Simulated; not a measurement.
# Which phonons of InTe the electrons damp

InTe (space group Fm3̄m, No. 225), with a = 6.166 Å. Computed with PBEsol: phonons by linear response on 4 × 4 × 4 wavevectors and couplings interpolated to a 16 × 16 × 16 mesh, at the computed lattice constants. The area of each dot shows the half width of that phonon.

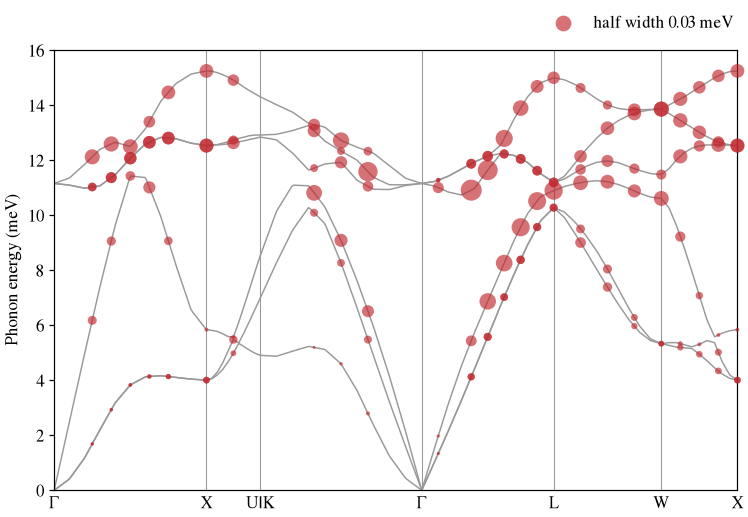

Phonons decay into electron–hole pairs, which gives them a width. The largest half width on these lines is 0.054 meV, for a phonon of 10.9 meV between Γ and L, about 38 % of the way from Γ. Dots stand at the 25 wavevectors for which widths are at hand; bare stretches of the lines say nothing on damping. Summed over the whole zone the coupling constant is λ = 0.65. Halving the mesh of the coupling within this run changes λ by 6 %, so it is settled no better than that.

Measured cost: 15 min on 4 threads of Arm Neoverse V1, shared host (DFPT phonons and electron-phonon coupling, PBEsol, InTe, 2 atoms, k-mesh 12×12×12, cutoff 420 eV, q-mesh 4×4×4, dense mesh 16×16×16).
